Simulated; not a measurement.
**ZrC: a listed cell, distorted in several ways**

Aim: see how energy, forces, stress and gap of ZrC answer to further strains and shifts, swapped elements. Nothing is relaxed unless a step says so.

Computed with an electronic-structure code (DFT PBE, scalar-relativistic, plane waves, PAW, unless a step's input says otherwise).

2 further runs of the same task are left out: 1 that didn't finish, 1 set aside as unsound or not needed.

### Step 1. The starting structure

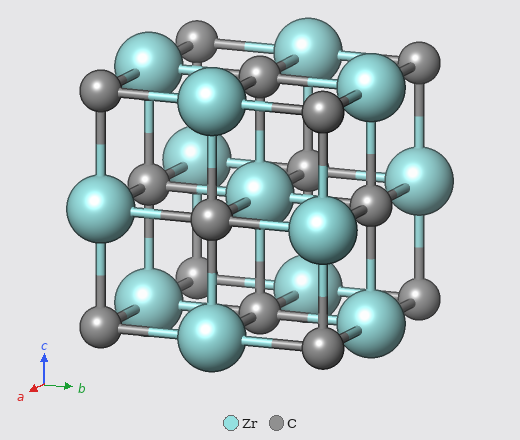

Start, viewed slightly off an axis; zirconium light teal, carbon grey. Atoms on the faces are drawn again on the opposite ones. The cell drawn here is the conventional one.

Coordinates:

```
CELL_PARAMETERS angstrom
0.00000 2.35021 2.35021
2.35021 0.00000 2.35021
2.35021 2.35021 0.00000
ATOMIC_POSITIONS crystal
Zr 0.50000 0.50000 0.50000
C 0.00000 0.00000 0.00000
```

The structure comes from the Crystallography Open Database.

### Step 2. A distortion of lower symmetry

What differs from the listed cell: strain xx, yy, zz, yz, xz, xy = -3.2, -3.2, -3.2, +6.0, -6.0, +6.0 %; atoms moved by 0.03 Å root mean square, at most 0.03 Å.

The input, input.yaml:

```yaml
crystal:
  lattice:
    - [0.0, 2.4152873149, 2.4152873149]
    - [2.1332621149, 0.2820252, 2.1332621149]
    - [2.4152873149, 2.4152873149, 0.0]
  atoms:
    - { symbol: Zr, position: [0.5036848852, 0.4889453444, 0.5036848852] }
    - { symbol: C, position: [-0.0036848852, 0.0110546556, -0.0036848852] }
basis:
  ecutwfc: 420
kpoints:
  mp_grid: { grid: [15, 16, 15] }
hamiltonian:
  xc: pbe
scf:
  occupations: { method: gaussian, width: 0.1 }
output:
  forces: true
  stress: true
  eigenvalues: true
```

Started as:

```bash
> dft run input.yaml --threads 1 --pin off --max-ram 1331MiB --backend cpu --events-out ev --progress --plain --runs-dir out
```

The program printed, shortened:

```text
Warning: crystal.symmetry: narrowed to the stabiliser of the k-point mesh — unitary ops 6 → 2; excluded 4 operations that carry a point of the 15×16×15 mesh (shift [0, 0, 0]) off the mesh (the run samples exactly the mesh kpoints.mp_grid names, as under crystal.symmetry.detect: false, and [...]
Warning: RAYON_NUM_THREADS=1 ignored (pool sized by the plan → 1); use --threads N
[...]
Pseudopotentials: kind: paw
Pseudopotential: Zr, paw, valence charge 12, recommended cutoff 420 eV (normal), Zr.paw
Pseudopotential: C, paw, valence charge 4, recommended cutoff 420 eV (normal), C.paw
Functional definition: PBE
[...]
Crystal: 2 atoms, lattice volume = 23.244 Å³
Basis set: ecut = 420 eV, 451 PW (Γ), exchange–correlation on 48×48×48 points (8 copies of the dense FFT grid, shifted against one another)
Bands: 12, of which v1, the nominal top of the filled ones, is band 8 counted from 1 (7 counted from 0)
Symmetry: 2 space group operations
k-points: 968 of 3600 (time reversal used)
[...]
SCF iter   1: F=—  HF=-4435.746349 eV  |F-HF|=—  |Δ(HF+E_count)|=         —  Δρ=4.74e-3  dr2=4.90e-3  ethr=1.77e-3  ⟨swp⟩=5.0  Hψ=58299  notcnv=0
[...]
SCF iter   6: F=-4435.745103 eV  HF=-4435.745103 eV  |F-HF|=1.14e-8  |Δ(HF+E_count)|=   7.40e-8  Δρ=1.04e-5  dr2=1.59e-8  ethr=6.25e-10  ⟨swp⟩=4.1  Hψ=35697  notcnv=0
[...]
SCF converged after 6 iterations
Free energy (F): -4435.745103 eV
[...]
E sigma→0 (E₀):  -4435.744403 eV
Entropy (-TS):   -0.001400 eV (-0.700 meV/atom)
Fermi energy:    17.061901 eV
[...]
--- Forces (eV/Å), atoms counted from 1 ---
  atom   1  Zr     0.12995717    -0.12636681     0.12995717
  atom   2  C     -0.12993613     0.12634588    -0.12993613
[...]
--- Stress (GPa, compression-positive) ---
       31.104611     -14.477824      14.553721
      -14.477824      30.894370     -14.477824
       14.553721     -14.477824      31.104611
  P = ⅓ Tr σ = 31.0345 GPa (310.345 kbar)
--- Band table (eV; the first three rows and the last of 968) ---
  k-point 0: bands = ["-30.9399", "-8.5879", "-8.5867", "-8.3546", "5.1113", "16.7686", "16.7690", "17.6425", "17.6429", "18.4217", "19.8146", "20.4514"]
[...]
```

Wall time 28 s (1 thread of an Arm CPU, shared host); peak memory 0.62 GiB.

### Step 3. Variant: occupations.method cold

Changes to input.yaml since step 2:

```diff
@@ -15,6 +15,6 @@
 scf:
-  occupations: { method: gaussian, width: 0.1 }
+  occupations: { method: cold, width: 0.1 }
 output:
   forces: true
+  eigenvalues: true
   stress: true
-  eigenvalues: true
```

Started as:

```bash
> dft run input.yaml --threads 1 --pin off --max-ram 1331MiB --backend cpu --events-out ev --progress --plain --runs-dir out
```

The program printed, shortened:

```text
Warning: crystal.symmetry: narrowed to the stabiliser of the k-point mesh — unitary ops 6 → 2; excluded 4 operations that carry a point of the 15×16×15 mesh (shift [0, 0, 0]) off the mesh (the run samples exactly the mesh kpoints.mp_grid names, as under crystal.symmetry.detect: false, and [...]
Warning: RAYON_NUM_THREADS=1 ignored (pool sized by the plan → 1); use --threads N
[...]
[... 4 set-up lines as earlier in the session ...]
[...]
Crystal: 2 atoms, lattice volume = 23.244 Å³
Basis set: ecut = 420 eV, 451 PW (Γ), exchange–correlation on 48×48×48 points (8 copies of the dense FFT grid, shifted against one another)
Bands: 12, of which v1, the nominal top of the filled ones, is band 8 counted from 1 (7 counted from 0)
[... 1 set-up line as earlier in the session ...]
k-points: 968 of 3600 (time reversal used)
[...]
SCF iter   6: F=-4435.744455 eV  HF=-4435.744455 eV  |F-HF|=1.14e-8  |Δ(HF+E_count)|=   7.44e-8  S|Δr|=    0.00e0  Δρ=1.05e-5  dr2=1.60e-8  ethr=6.25e-10  ⟨swp⟩=4.1  Hψ=35777  notcnv=0
[...]
SCF converged after 6 iterations
Stability not checked: this state was not tested for a lower state beside it, because cold or Methfessel-Paxton smearing, or corrected tetrahedra, fill the levels in a way that the test cannot read (fill_not_monotonic; see scf.lower_state_search)
Free energy (F): -4435.744455 eV
[...]
E sigma→0 (E₀):  -4435.744400 eV
Entropy (-TS):   -0.000165 eV (-0.082 meV/atom)
Fermi energy:    17.065789 eV
[...]
--- Forces (eV/Å), atoms counted from 1 ---
  atom   1  Zr     0.12868311    -0.12487912     0.12868311
  atom   2  C     -0.12866209     0.12485813    -0.12866209
[...]
--- Stress (GPa, compression-positive) ---
       31.102737     -14.460862      14.540812
      -14.460862      30.869063     -14.460862
       14.540812     -14.460862      31.102737
  P = ⅓ Tr σ = 31.0248 GPa (310.248 kbar)
--- Band table (eV; the first three rows and the last of 968) ---
  k-point 0: bands = ["-30.9396", "-8.5876", "-8.5863", "-8.3545", "5.1111", "16.7686", "16.7691", "17.6421", "17.6426", "18.4213", "19.8147", "20.4515"]
[...]
```

It took 28 s on 1 thread of an Arm CPU, shared host; peak memory 0.62 GiB.

| run | ending | energy change | pressure (GPa) | gap (eV) | force (eV/Å) | cycles | time |
| --- | --- | --- | --- | --- | --- | --- | --- |
| step 2 | converged | 0 | 31.0 | 0.00 | 0.22 | 6 | 28 s |
| variant | converged | 0.0 meV/atom (σ→0) | 31.0 | 0.00 | 0.22 | 6 | 28 s |

Changing the smearing leaves the energy as it was (0.0 meV/atom).

### Step 4. A change within a subgroup

Against the listed cell: strain xx, yy, zz, yz, xz, xy = +3.0, -3.0, -3.0, +0.0, +0.0, +0.0 %.

The input, input.yaml:

```yaml
crystal:
  lattice:
    - [0.0, 2.2806907882, 2.2806907882]
    - [2.4217033882, 0.0, 2.2806907882]
    - [2.4217033882, 2.2806907882, 0.0]
  atoms:
    - { symbol: Zr, position: [0.5, 0.5, 0.5] }
    - { symbol: C, position: [0.0, 0.0, 0.0] }
basis:
  ecutwfc: 420
kpoints:
  mp_grid: { grid: [14, 14, 14] }
hamiltonian:
  xc: pbe
scf:
  occupations: { method: gaussian, width: 0.1 }
output:
  forces: true
  stress: true
  eigenvalues: true
```

Started as:

```bash
> dft run input.yaml --threads 1 --pin off --max-ram 1331MiB --backend cpu --events-out ev --progress --plain --runs-dir out
```

The program printed, shortened:

```text
Warning: RAYON_NUM_THREADS=1 ignored (pool sized by the plan → 1); use --threads N
[...]
[... 4 set-up lines as earlier in the session ...]
[...]
Crystal: 2 atoms, lattice volume = 25.193 Å³
Basis set: ecut = 420 eV, 517 PW (Γ), exchange–correlation on 48×48×48 points (8 copies of the dense FFT grid, shifted against one another)
Bands: 12, of which v1, the nominal top of the filled ones, is band 8 counted from 1 (7 counted from 0)
Symmetry: 16 space group operations
Space group: I4/mmm (ITA 139), of the structure as read, at distance tolerance 2.9e-5 Å
k-points: 244 of 2744
[...]
SCF iter   1: F=—  HF=-4436.398326 eV  |F-HF|=—  |Δ(HF+E_count)|=         —  Δρ=1.23e-3  dr2=1.20e-4  ethr=1.77e-3  ⟨swp⟩=5.0  Hψ=14705  notcnv=0
[...]
SCF iter   6: F=-4436.398135 eV  HF=-4436.398135 eV  |F-HF|=8.28e-10  |Δ(HF+E_count)|=   2.21e-9  Δρ=2.59e-6  dr2=1.11e-9  ethr=1.36e-11  ⟨swp⟩=2.0  Hψ=9374  notcnv=0
[...]
SCF converged after 6 iterations
Free energy (F): -4436.398135 eV
[...]
E sigma→0 (E₀):  -4436.397266 eV
Entropy (-TS):   -0.001737 eV (-0.868 meV/atom)
Fermi energy:    15.407831 eV
[...]
--- Forces (eV/Å), atoms counted from 1 ---
  atom   1  Zr     0.00000000    -0.00000000     0.00000000
  atom   2  C      0.00000000    -0.00000000     0.00000000
[...]
--- Stress (GPa, compression-positive) ---
       -5.554809       0.000000       0.000000
        0.000000      17.867292       0.000000
        0.000000      -0.000000      17.867292
  P = ⅓ Tr σ = 10.0599 GPa (100.599 kbar)
--- Band table (eV; the first three rows and the last of 244) ---
  k-point 0: bands = ["-32.5887", "-10.3212", "-10.2673", "-10.2673", "3.9615", "16.0862", "16.1116", "16.4287", "16.4287", "16.7112", "16.7112", "17.7418"]
[...]
```

Run time: 4.9 s. Hardware: 1 thread of an Arm CPU, shared host; peak memory 0.35 GiB.

### Step 5. One element swapped: C → Pb, first probe

Against the listed cell: Pb takes all sites of C, and lengths are scaled by 1.167 as a first guess of the size; strain xx, yy, zz, yz, xz, xy = +0.1, +0.1, +0.1, +0.0, +0.0, +0.0 %.

The input, input.yaml:

```yaml
crystal:
  lattice:
    - [0.0, 2.7457218783, 2.7457218783]
    - [2.7457218783, 0.0, 2.7457218783]
    - [2.7457218783, 2.7457218783, 0.0]
  atoms:
    - { symbol: Zr, position: [0.5, 0.5, 0.5] }
    - { symbol: Pb, position: [0.0, 0.0, 0.0] }
basis:
  ecutwfc: 420
kpoints:
  mp_grid: { grid: [6, 6, 6] }
hamiltonian:
  xc: pbe
scf:
  occupations: { method: gaussian, width: 0.1 }
output:
  forces: true
  stress: true
  eigenvalues: true
```

Started as:

```bash
> dft run input.yaml --threads 1 --pin off --max-ram 1331MiB --backend cpu --events-out ev --progress --plain --runs-dir out
```

The program printed, shortened:

```text
Warning: RAYON_NUM_THREADS=1 ignored (pool sized by the plan → 1); use --threads N
[...]
[... 2 set-up lines as earlier in the session ...]
Pseudopotential: Pb, paw, valence charge 14, recommended cutoff 420 eV (normal), Pb.paw
[... 1 set-up line as earlier in the session ...]
[...]
Crystal: 2 atoms, lattice volume = 41.400 Å³
Basis set: ecut = 420 eV, 869 PW (Γ), exchange–correlation on 54×54×54 points (8 copies of the dense FFT grid, shifted against one another)
Bands: 17, of which v1, the nominal top of the filled ones, is band 13 counted from 1 (12 counted from 0)
Symmetry: 48 space group operations
Space group: Fm-3m (ITA 225), of the structure as read, at distance tolerance 3.5e-5 Å
k-points: 16 of 216
[...]
SCF iter   1: F=—  HF=-16089.361481 eV  |F-HF|=—  |Δ(HF+E_count)|=         —  Δρ=2.71e-3  dr2=4.81e-3  ethr=1.77e-3  ⟨swp⟩=5.7  Hψ=1392  notcnv=0
[...]
SCF iter   6: F=-16089.360089 eV  HF=-16089.360089 eV  |F-HF|=4.66e-10  |Δ(HF+E_count)|=   8.58e-8  Δρ=1.28e-6  dr2=6.80e-10  ethr=3.85e-10  ⟨swp⟩=6.4  Hψ=1290  notcnv=0
[...]
SCF converged after 6 iterations
Free energy (F): -16089.360089 eV
[...]
E sigma→0 (E₀):  -16089.357887 eV
Entropy (-TS):   -0.004406 eV (-2.203 meV/atom)
Fermi energy:    16.545763 eV
[...]
--- Forces (eV/Å), atoms counted from 1 ---
  atom   1  Zr     0.00000000    -0.00000000     0.00000000
  atom   2  Pb    -0.00000000     0.00000000     0.00000000
[...]
--- Stress (GPa, compression-positive) ---
       33.267748      -0.000000      -0.000000
       -0.000000      33.267748      -0.000000
       -0.000000      -0.000000      33.267748
  P = ⅓ Tr σ = 33.2677 GPa (332.677 kbar)
--- Band table (eV; the first three rows and the last of 16) ---
  k-point 0: bands = ["-32.3944", "-10.4903", "-10.4903", "-10.4903", "-0.6138", "-0.6138", "-0.4089", "-0.4089", "-0.4089", "5.0998", "16.8597", "16.8597", "16.8597", "18.1537", "18.1537", "20.2148", "20.2148"]
[...]
```

Wall time 1.2 s (1 thread of an Arm CPU, shared host); peak memory 0.29 GiB.

### Step 6. Substitution of an element: C → Pb

Changes to input.yaml since step 5:

```diff
@@ -11,3 +11,3 @@
 kpoints:
-  mp_grid: { grid: [6, 6, 6] }
+  mp_grid: { grid: [14, 14, 14] }
 hamiltonian:
```

Started as:

```bash
> dft run input.yaml --threads 1 --pin off --max-ram 1331MiB --backend cpu --events-out ev --progress --plain --runs-dir out
```

The program printed, shortened:

```text
Warning: RAYON_NUM_THREADS=1 ignored (pool sized by the plan → 1); use --threads N
[...]
[... 4 set-up lines as earlier in the session ...]
[...]
Crystal: 2 atoms, lattice volume = 41.400 Å³
Basis set: ecut = 420 eV, 869 PW (Γ), exchange–correlation on 54×54×54 points (8 copies of the dense FFT grid, shifted against one another)
Bands: 17, of which v1, the nominal top of the filled ones, is band 13 counted from 1 (12 counted from 0)
[... 2 set-up lines as earlier in the session ...]
k-points: 104 of 2744
[...]
SCF iter   1: F=—  HF=-16089.367554 eV  |F-HF|=—  |Δ(HF+E_count)|=         —  Δρ=2.95e-3  dr2=6.32e-3  ethr=1.77e-3  ⟨swp⟩=5.9  Hψ=9485  notcnv=0
[...]
SCF iter   6: F=-16089.365494 eV  HF=-16089.365494 eV  |F-HF|=4.81e-9  |Δ(HF+E_count)|=   1.27e-8  Δρ=6.37e-6  dr2=1.39e-8  ethr=2.95e-10  ⟨swp⟩=4.6  Hψ=7940  notcnv=0
[...]
SCF converged after 6 iterations
Free energy (F): -16089.365494 eV
[...]
E sigma→0 (E₀):  -16089.364325 eV
Entropy (-TS):   -0.002339 eV (-1.169 meV/atom)
Fermi energy:    16.699095 eV
[...]
--- Forces (eV/Å), atoms counted from 1 ---
  atom   1  Zr     0.00000000    -0.00000000     0.00000000
  atom   2  Pb    -0.00000000     0.00000000     0.00000000
[...]
--- Stress (GPa, compression-positive) ---
       33.389961      -0.000000      -0.000000
       -0.000000      33.389961       0.000000
        0.000000      -0.000000      33.389961
  P = ⅓ Tr σ = 33.3900 GPa (333.900 kbar)
--- Band table (eV; the first three rows and the last of 104) ---
  k-point 0: bands = ["-32.4103", "-10.5048", "-10.5048", "-10.5048", "-0.6067", "-0.6067", "-0.4016", "-0.4016", "-0.4016", "5.1024", "16.8534", "16.8534", "16.8534", "18.1458", "18.1458", "20.2175", "20.2175"]
[...]
```

Run time: 5 s. Hardware: 1 thread of an Arm CPU, shared host; peak memory 0.36 GiB.

### Step 7. A run with other settings

Changes to input.yaml since step 6:

```diff
@@ -11,3 +11,3 @@
 kpoints:
-  mp_grid: { grid: [14, 14, 14] }
+  mp_grid: { grid: [18, 18, 18] }
 hamiltonian:
@@ -16,5 +16,6 @@
   occupations: { method: gaussian, width: 0.1 }
+  convergence: { dr2_threshold: 0.0001 }
 output:
   forces: true
+  eigenvalues: true
   stress: true
-  eigenvalues: true
```

Started as:

```bash
> dft run input.yaml --threads 1 --pin off --max-ram 1331MiB --backend cpu --events-out ev --progress --plain --runs-dir out
```

The program printed, shortened:

```text
Warning: scf.convergence.dr2_threshold = 1e-4 eV is looser than this run's default, which is 1e-7 eV or tighter. The error in the forces grows as the threshold's square root, so leave the key out unless less accurate forces are enough
Warning: output.stress: scf.convergence.dr2_threshold = 1e-4 eV is looser than the 2e-10 eV advised for a printed stress (1e-10 eV for each atom of the cell: 2). What an SCF threshold leaves in a stress goes as its square root, and in the free energy as the threshold itself, and one [...]
Warning: RAYON_NUM_THREADS=1 ignored (pool sized by the plan → 1); use --threads N
[...]
[... 4 set-up lines as earlier in the session ...]
[...]
Crystal: 2 atoms, lattice volume = 41.400 Å³
Basis set: ecut = 420 eV, 869 PW (Γ), exchange–correlation on 54×54×54 points (8 copies of the dense FFT grid, shifted against one another)
Bands: 17, of which v1, the nominal top of the filled ones, is band 13 counted from 1 (12 counted from 0)
[... 2 set-up lines as earlier in the session ...]
k-points: 195 of 5832
[...]
SCF iter   1: F=—  HF=-16089.366747 eV  |F-HF|=—  |Δ(HF+E_count)|=         —  Δρ=2.96e-3  dr2=6.51e-3  ethr=1.77e-3  ⟨swp⟩=5.9  Hψ=17866  notcnv=0
[...]
SCF iter   6: F=-16089.364694 eV  HF=-16089.364694 eV  |F-HF|=4.97e-9  |Δ(HF+E_count)|=   1.51e-8  Δρ=6.47e-6  dr2=1.43e-8  ethr=2.96e-10  ⟨swp⟩=2.5  Hψ=10987  notcnv=0
[...]
SCF converged after 6 iterations
Free energy (F): -16089.364694 eV
[...]
E sigma→0 (E₀):  -16089.363287 eV
Entropy (-TS):   -0.002815 eV (-1.407 meV/atom)
Fermi energy:    16.689232 eV
[...]
--- Forces (eV/Å), atoms counted from 1 ---
  atom   1  Zr     0.00000000     0.00000000    -0.00000000
  atom   2  Pb    -0.00000000     0.00000000     0.00000000
[...]
--- Stress (GPa, compression-positive) ---
       33.424402      -0.000000       0.000000
       -0.000000      33.424402      -0.000000
       -0.000000       0.000000      33.424402
  P = ⅓ Tr σ = 33.4244 GPa (334.244 kbar)
--- Band table (eV; the first three rows and the last of 195) ---
  k-point 0: bands = ["-32.4114", "-10.5058", "-10.5058", "-10.5058", "-0.6050", "-0.6050", "-0.4000", "-0.4000", "-0.4000", "5.1029", "16.8530", "16.8530", "16.8530", "18.1454", "18.1454", "20.2182", "20.2182"]
[...]
```

It took 8.9 s on 1 thread of an Arm CPU, shared host; peak memory 0.41 GiB.

### Step 8. Checking the result

The run converged and reported no error, with warnings (force scf threshold loose, stress scf threshold loose). Its log warns: «scf.convergence.dr2_threshold = 1e-4 eV is looser than this run's default, which is 1e-7 eV or tighter. The error in the forces grows as the threshold's square root ...»

The threshold asked is loose, but the program put off the close and ended at dr2 = 1.4e-8, so little accuracy was lost here.

To undo it: delete scf.convergence.dr2_threshold (the default then holds).

| run | ending | energy change | pressure (GPa) | gap (eV) | force (eV/Å) | cycles | time |
| --- | --- | --- | --- | --- | --- | --- | --- |
| step 6 | converged | 0 | 33.4 | 0.00 | 0.00 | 6 | 5 s |
| altered | converged | +0.4 meV/atom | 33.4 | 0.00 | 0.00 | 6 | 8.9 s |

Changing the k-point mesh and convergence setting hardly moves the energy: +0.4 meV/atom. Cost: 8.9 s against 5 s.

### Step 9. Results

| step | case | energy (meV/atom) | pressure (GPa) | largest force (eV/Å) | gap on the mesh (eV) |
| --- | --- | --- | --- | --- | --- |
|  | listed cell, run earlier | 0 | 1.2 | 0.00 | 0.00 |
| 2 | a distortion of lower symmetry | +375.1* | 31.0 | 0.22 | 0.00 |
| 4 | a change within a subgroup | +48.7* | 10.1 | 0.00 | 0.00 |
| 6 | substitution of an element: C → Pb | n/a | 33.4 | 0.00 | 0.00 |

Energies are counted from the listed cell, with the smearing taken to zero; a star marks another k mesh, which can shift energies by itself, so starred rows don't rank against the others. Other atoms or functionals have another zero of energy (n/a). A gap of 0.00 means none on the mesh at this level.

At the listed geometry the pressure is 1.2 GPa and the largest force 0.00 eV/Å: not this functional's equilibrium. No comparable point lies below the listed cell. The costliest is step 2, at 375 meV/atom. Among the distorted cells of the listed formula and level the largest force, 0.22 eV/Å, comes in step 2, shared by 2 atoms. The distorted cells of the listed formula and level show no gap on the mesh. Spin-orbit coupling is left out for Pb.
